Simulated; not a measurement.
# Mo_C in C (Fd-3m): charge-transition levels and formation energies

Wanted: the transition levels of a substitutional impurity in C (Fd-3m), from a cell of 128 host atoms with 1 C taken out and 1 Mo put in.

Program: an electronic-structure code. Level of theory: place-levels on PBEsol runs: charge-transition levels and formation energies with image-charge correction and potential alignment at the atomic sites; PAW set soft_1. Results are calculated unless marked as measured.

**Measured values to reproduce.**

For C, diamond (bulk crystal), “Fermi level pinning by defects can explain the large reported carbon 1s binding energy variations in diamond” (2019, arxiv:1902.02958) quotes earlier work: band gap (band gap, experimental literature value) 5.5 eV [literature value quoted in passing in the introduction; temperature not stated].

### Step 1. The starting structure

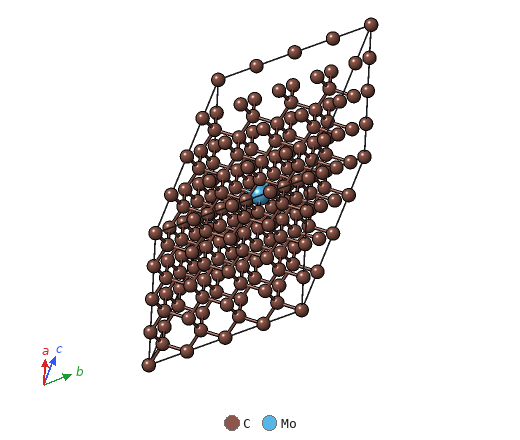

The cell as given, from a free direction (carbon brown, molybdenum blue). Bonds to atoms that aren't drawn are left out. Some periodic images of atoms are drawn too.

The cell holds 128 atoms: 127 C and 1 Mo. Its edges and angles: a = 10.052 Å, b = 10.052 Å, c = 10.052 Å, α = 60.0°, β = 60.0°, γ = 60.0°. It derives from C (space group Fd-3m). Nearest the centre at fractional (0.500, 0.500, 0.500): Mo85 at 0.00 Å, C86 at 1.54 Å, C54 at 1.54 Å, C78 at 1.54 Å, C84 at 1.54 Å, C53 at 2.51 Å, C55 at 2.51 Å, C83 at 2.51 Å.

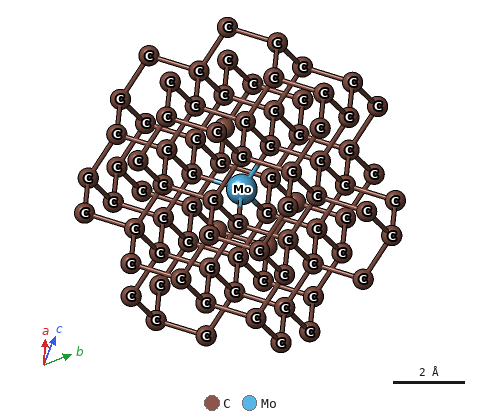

The atoms within 5 Å of the centre.

Screening for the image-charge correction: ε∞ = 5.87, ε0 = 5.87, from a response run on this crystal (DFPT, PBEsol) at that run's own cell.

The cell's shortest repeat is 10.1 Å.

### Step 2. Charge states

Levels follow from differences of total energies between charge states, each relaxed by itself.

Random displacements of about 0.05 Å break the site symmetry at the start, so that the relaxation can reach a distorted minimum if there is one. Forces are taken at one point at (¼, ¼, ¼). The cell holds 1 electron more than the neutral one, with a uniform background that keeps it neutral on the whole. The electron count is odd, so at least one spin is unpaired; this run locks the moment at 1 μB.

The sampling was tested on the host first: at the k-points planned (1x1x1 shifted 0.25 0.25 0.25) its energy lies 0.034 eV an atom from the dense-mesh value, so the final energies take a denser sampling.

One of the inputs; charge, spin and start change from state to state.

Contents of qm1_M1.relax_smeared/input.yaml:

```yaml
crystal:
  lattice:
    - [0.0, 7.10752372, 7.10752372]
    - [7.10752372, 0.0, 7.10752372]
    - [7.10752372, 7.10752372, 0.0]
  atoms:
    - { symbol: C, position: [0.0, 0.0, 0.0] }
    - { symbol: C, position: [0.0625, 0.0625, 0.0625] }
[... 50 atom lines left out ...]
    - { symbol: C, position: [0.25, 0.5, 0.5] }
    - { symbol: C, position: [0.3125, 0.5625, 0.5625] }
    - { symbol: C, position: [0.25, 0.5, 0.75] }
    - { symbol: C, position: [0.3125, 0.5625, 0.8125] }
[... 4 atom lines left out ...]
    - { symbol: C, position: [0.25, 0.75, 0.5] }
[... 15 atom lines left out ...]
    - { symbol: C, position: [0.5, 0.25, 0.5] }
    - { symbol: C, position: [0.5625, 0.3125, 0.5625] }
    - { symbol: C, position: [0.5, 0.25, 0.75] }
    - { symbol: C, position: [0.5625, 0.3125, 0.8125] }
[... 2 atom lines left out ...]
    - { symbol: C, position: [0.5, 0.5, 0.25] }
    - { symbol: C, position: [0.5625, 0.5625, 0.3125] }
    - { symbol: Mo, position: [0.5, 0.5, 0.5] }
    - { symbol: C, position: [0.5625, 0.5625, 0.5625] }
    - { symbol: C, position: [0.5, 0.5, 0.75] }
[... 3 atom lines left out ...]
    - { symbol: C, position: [0.5, 0.75, 0.25] }
    - { symbol: C, position: [0.5625, 0.8125, 0.3125] }
    - { symbol: C, position: [0.5, 0.75, 0.5] }
[... 15 atom lines left out ...]
    - { symbol: C, position: [0.75, 0.25, 0.5] }
[... 5 atom lines left out ...]
    - { symbol: C, position: [0.75, 0.5, 0.25] }
[... 1 atom line left out ...]
    - { symbol: C, position: [0.75, 0.5, 0.5] }
[... 10 atom lines left out ...]
    - { symbol: C, position: [0.8125, 0.8125, 0.8125] }
  host:
    repeats: [4, 4, 4]
    atoms:
      - { symbol: C, position: [0.0, 0.0, 0.0] }
      - { symbol: C, position: [0.25, 0.25, 0.25] }
total_charge: -1
basis:
  ecutwfc: 420
  xc_grid: 2
hamiltonian:
  xc: pbesol
  pseudopotentials: { kind: paw, paw: { folder: soft_1 }, xc_functional: pbe }
kpoints:
  mp_grid: { grid: [1, 1, 1], shift: [0.25, 0.25, 0.25] }
magnetization:
  spin_polarized: true
  initial_magnetization: 1
  spin_locking: { lock_magnetization: hard }
scf:
  occupations: { method: fermi_dirac, width: 0.01 }
  max_iter: 100
output:
  forces: true
  charged_corrections:
    epsilon: 5.87
    static_epsilon: 5.87
    defect_position: [0.5, 0.5, 0.5]
relax:
  f_tol: 0.02
  max_steps: 80
  random_displacement: { amplitude: 0.05, seed: 6423 }
checkpoint:
  write: "../qm1_M1.relax_smeared.run"
  compress: false
  write_wavefunctions: true
  write_every: 100000
```

Run with:

```sh
$ dft run input.yaml --threads 4 --pin off --max-ram 7536MiB --backend cpu --events-out ev --progress --plain --runs-dir out
```

Defect states can disperse in a cell of this size, so the energy is taken again at a 2×2×2 shifted mesh, on the relaxed structure.

The run of this state that the levels use, under PBEsol:

Contents of qm1_M1.point/input.yaml:

```yaml
crystal:
  checkpoint: "../qm1_M1.relax_smeared.run"
  host: checkpoint
total_charge: -1
basis:
  ecutwfc: 420
  xc_grid: 2
hamiltonian:
  xc: pbesol
  pseudopotentials: { kind: paw, paw: { folder: soft_1 }, xc_functional: pbe }
kpoints:
  mp_grid: { grid: [2, 2, 2], shift: [0.5, 0.5, 0.5] }
magnetization:
  spin_polarized: true
  initial_magnetization: 1
  spin_locking: { lock_magnetization: hard }
scf:
  occupations: { method: fermi_dirac, width: 0.01 }
  max_iter: 100
output:
  forces: true
  eigenvalues: true
  charged_corrections:
    epsilon: 5.87
    static_epsilon: 5.87
    defect_position: [0.5, 0.5, 0.5]
  eigenstates: { localisation: true }
  populations: true
  efg: {}
checkpoint:
  read: "../qm1_M1.relax_smeared.run"
  write: "../qm1_M1.point.run"
  compress: false
  write_wavefunctions: false
  write_every: 100000
```

Relaxations under PBEsol at one point at (¼, ¼, ¼); times on 4 threads of Arm Neoverse V2, shared host:

```tsv
charge	moment (μB)	occupations	outcome	steps	largest displacement against the far atoms (Å)	time
−1	1	fixed	not converged	1	-	5.1 min
−1	1	fermi-dirac	converged	8	0.31	5.4 min
0	0	fixed	not converged	1	-	95 s
0	0	fermi-dirac	converged	6	0.32	1.8 min
0	2	fixed	converged	6	0.32	3 min
+1	1	fixed	converged	45	0.38	20 min
```

Single points under PBEsol at a 2×2×2 shifted mesh; times on 4 threads of Arm Neoverse V2, shared host:

```tsv
charge	moment (μB)	occupations	outcome	time
−1	1	fermi-dirac	converged	2.9 min
0	0	fermi-dirac	converged	2 min
0	2	fermi-dirac	converged	3.8 min
+1	1	fermi-dirac	converged	3.4 min
```

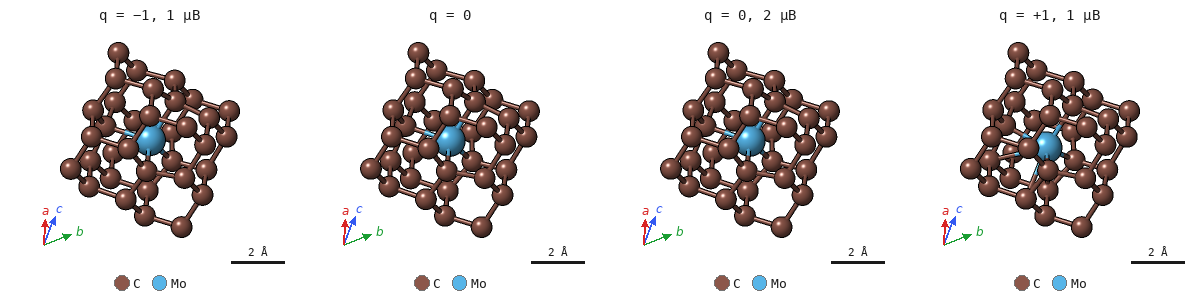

The structures near the centre after relaxation with PBEsol, by charge.

Distances (Å) from Mo85 to the nearest atoms after relaxation with PBEsol:

```tsv
charge	moment (μB)	1.	2.	3.	4.	5.	6.
−1	1	C 1.85	C 1.85	C 1.85	C 1.85	C 2.55	C 2.56
0	0	C 1.85	C 1.85	C 1.85	C 1.86	C 2.54	C 2.55
0	2	C 1.85	C 1.85	C 1.85	C 1.87	C 2.55	C 2.55
+1	1	C 1.82	C 1.82	C 1.85	C 1.99	C 2.28	C 2.28
```

### Step 3. place-levels, PBEsol

A charged cell interacts with its images and the background, and its potential has another zero than the host's. place-levels removes the first by a point-charge model, screened by the static dielectric constant since the ions have relaxed around the charge, and the second by comparing potentials at atoms far from the defect.

The host is a run of the defect-free crystal in the same cutoffs, grids and k-points, so that basis and sampling errors cancel in part in the differences. The host is run in a cell of 2 atoms on a matching mesh. Its band edges are searched through the zone by a band path, so the gap is smaller than, or equal to, that on the mesh. Chemical potentials are energies per atom of C (diamond) and Mo (bcc), run with the same functional and cutoff. Carbon is taken as diamond, which semilocal functionals can put about 0.1 eV an atom over graphite.

Contents of levels.point.yaml:

```yaml
host:
  run: host.point.run
states: [qm1_M1.point.run, q0.point.run, q0_M2.point.run, qp1_M1.point.run]
geometry_from:
  qm1_M1.point.run: qm1_M1.relax_smeared.run
  q0.point.run: q0.relax_smeared.run
  q0_M2.point.run: q0_M2.relax.run
  qp1_M1.point.run: qp1_M1.relax.run
  host.point.run: host.relax.run
chemical_potentials:
  C:
    energy: -246.668769
    dataset: "<sha256 of the dataset>"
  Mo:
    energy: -4897.504667
    dataset: "<sha256 of the dataset>"
epsilon: 5.87
static_epsilon: 5.87
vertical:
  - { from: qm1_M1.point.run, to: qm1_M1.point_neutral.run }
  - { from: qp1_M1.point.run, to: qp1_M1.point_neutral.run }
```

Run with:

```sh
$ dft place-levels levels.point.yaml -- --threads 4 --pin off --max-ram 7536MiB
```

Numbers of over 12 decimals in the logs are rounded to 6 here.

Output:

```text
[... repeated set-up lines and file paths are left out, and long positions are rounded to six places ...]
(+1/0) 0.334 eV above the valence edge, 3.686 eV under the conduction edge
(0/-1) 3.159 eV above the valence edge, 0.861 eV under the conduction edge
formation energy of charge +1: +12.365 eV with the Fermi level at the valence edge
formation energy of charge 0: +12.699 eV with the Fermi level at the valence edge
formation energy of charge -1: +15.858 eV with the Fermi level at the valence edge
vertical -1 to 0: no energy, since no alignment is typed
  the change from vertical[0].from (qm1_M1.point.run) to vertical[0].to (qm1_M1.point_neutral.run): by its potential at epsilon 5.87 it stands at 0.511 0.509 0.509, with an rms radius of about 1.7 Å (1.0 1.0 1.0 Å across the planes of the cell's vectors); [...]
vertical +1 to 0: no energy, since no alignment is typed
  the change from vertical[1].from (qp1_M1.point.run) to vertical[1].to (qp1_M1.point_neutral.run): by its potential at epsilon 5.87 it stands at 0.496 0.507 0.497, with an rms radius of about 1.5 Å (0.9 0.7 0.9 Å across the planes of the cell's vectors); [...]
  edges by pbesol, gap 4.020 eV; the host is sampled to repeats of 20.10 Å
  the defect's cells are sampled to repeats of 20.10 Å, like sampling
  charge +1: -36225.6068 eV with its correction of +0.727 eV, at epsilon 5.87, aligned at sites: +0.3310 eV, mean over 41 atomic sites at or beyond 5.03 Å from the defect at [0.5000, 0.5000, 0.5000], with +0.000001 for the charge's moments and without [...]
  charge 0: +0.000 eV for its dipole among its images, +0.000 omitted
  charge -1: -36195.0457 eV with its correction of +0.005 eV, at epsilon 5.87, aligned at sites: +0.3908 eV, mean over 41 atomic sites at or beyond 5.03 Å from the defect at [0.5000, 0.5000, 0.5000], with +0.000000 for the charge's moments and without [...]
  states[0] (qm1_M1.point.run): levels filled in part (TS 0.002 eV): its energy is of no whole electron's
  charge 0: states[1] (q0.point.run) stands 0.528 eV higher, with a moment of 0.00 μB against 2.00
  states[1] (q0.point.run): levels filled in part (TS 0.010 eV): its energy is of no whole electron's
  of states[0] (qm1_M1.point.run): its alignment with the host at atomic sites is doubtful: the mean over the far sites moves by +0.0625 eV from their farther parts to their nearer, more than 0.05 eV. [...]
  vertical[0].from (qm1_M1.point.run): levels filled in part (TS 0.002 eV): its energy is of no whole electron's
  vertical[0].to (qm1_M1.point_neutral.run): levels filled in part (TS 0.010 eV): its energy is of no whole electron's
  vertical[1].to (qp1_M1.point_neutral.run): levels filled in part (TS 0.017 eV): its energy is of no whole electron's
```

The job ended after 0.57 s (4 threads of Arm Neoverse V2, shared host).

Levels between the charges placed, in eV above the valence top:

```tsv
	gap (eV)	(+1/0)	(0/−1)
PBEsol	4.02	0.33	3.16
```

Corrections by state:

```tsv
charge	moment (μB)	image terms and alignment (eV)	band filling (eV)	ε used	over the lowest of its charge, as the program ranks them, band filling apart (eV)
+1	1.0	0.727	-	5.87	0.000
0	2.0	0.000	-	-	0.000
−1	1.0	0.005	-	5.87	0.000
0	0.0	0.000	-	-	0.528
```

The charged structures listed were also run neutral, and place-levels reads from each pair, by the potential or the spins, how wide the charge is by which they differ; that can be the carrier of either run.

```tsv
charge	rms radius (Å)	spread where it is widest against the cell (Å)	wide from (Å)	reading
+1	1.5	0.91	1.42	narrow
−1	1.7	1.00	1.42	narrow
```

The neutral runs of these pairs need not share the spin of the lowest neutral state, and very wide values only mean spread over the cell.

From the program's caveats on the states, each cut to its opening words:

- charge −1 (1 μB): its alignment with the host at atomic sites is doubtful: the mean over the far sites moves by +0.0625 eV from their farther parts to their nearer, more than [...]

Chemical potentials of the elements' reference phases, run alike. Formation energy by charge state (elemental references; gap 4.02 eV):

```tsv
charge	at valence top (eV)	at conduction bottom (eV)	correction included (eV)
+1	12.37	16.38	0.73
0	12.70	12.70	0.00
−1	15.86	11.84	0.00
```

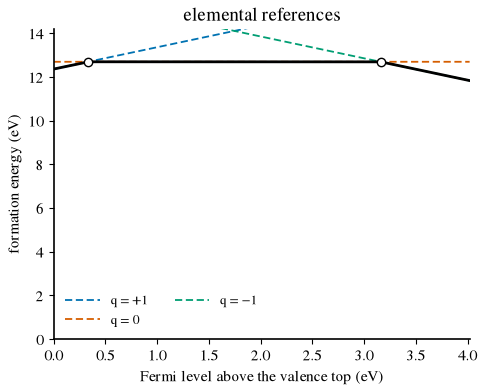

Formation energy against Fermi level; the thick line follows the lowest charge state and circles mark the transition levels.

Charge transition levels, in eV, zero at the valence-band top of the host:

```tsv
	conduction bottom	valence top
Mo_C	4.02	0.00
```

```tsv
	level	energy (eV)
Mo_C	(+1/0)	0.33
Mo_C	(0/−1)	3.16
```

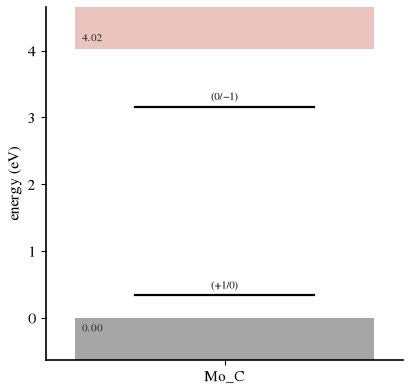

Charge transition levels. Shaded: valence and conduction bands.

### Step 4. What came out

| Item | Value |
| --- | --- |
| gap of the host | 4.02 eV (PBEsol) |
| level (plus 1/0) | 0.33 eV above the valence top |
| level (0/minus 1) | 3.16 eV above the valence top |
| lowest of the charges placed, just above the valence top (0.02 eV) | +1 |
| lowest of the charges placed, just below the conduction bottom (0.02 eV) | −1 |
| lowest formation energy at mid-gap of the charges run, elemental references | 12.70 eV |

What this shows: Of the charges placed (−1, 0 and +1), the lowest changes at 0.33 eV (+1/0) and 3.16 eV (0/−1) above the valence top, in a gap of 4.02 eV. (+1/0) lies nearer to a band edge than the share of the finite-size correction in it (0.73 eV), and that correction holds for a localised charge alone. Charges above +1 and below −1 were not placed, so these runs say nothing of levels that involve them. States placed: +1 at 1 μB; 0 at 2 μB and 0 μB; −1 at 1 μB. Other spin states or structures, where not listed, weren't placed. Mo is taken at its element; compounds, which aren't counted here, bound the chemical potentials and would shift these formation energies. The program doubts the alignment of potentials for at least one state, a sign that the cell is small. What this leaves open: PBEsol makes the gap too small and tends to spread out bound carriers; force components of up to 0.41 eV/Å remain in a run at the final settings.

Calculation against experiment:

| quantity | measured | PBEsol |
| --- | --- | --- |
| band gap (least gap of the host) (eV) | 5.5 | 4.02 (-1.48 eV) |

Measured values from arxiv:1902.02958 (2019).

How well it matches: The band gap is off by -1.48 eV: a clear miss. Local and semilocal functionals usually give gaps below the measured ones. Zero-point and thermal motion shift the measured gap.

[Logs are printed without paths, hosts, clocks, repeated set-up lines and the standing remarks that a program may print on its own settings, such as how far it seeks lower states.]

[Hosts, paths, dates, database ids (printed as entryN), source tags and the programs' standing remarks are cut or masked in the printed files.]

[Where a table of states has a column of steps, it counts the stored structures, which are thinned; the runs took as many ionic steps or more.]

[A defect's name tells the site on which it was built; relaxed atoms can leave that site.]

[For some hosts the program warned that the k-mesh of the response run may be too coarse for force constants and the static dielectric constant; such warnings are not shown here.]
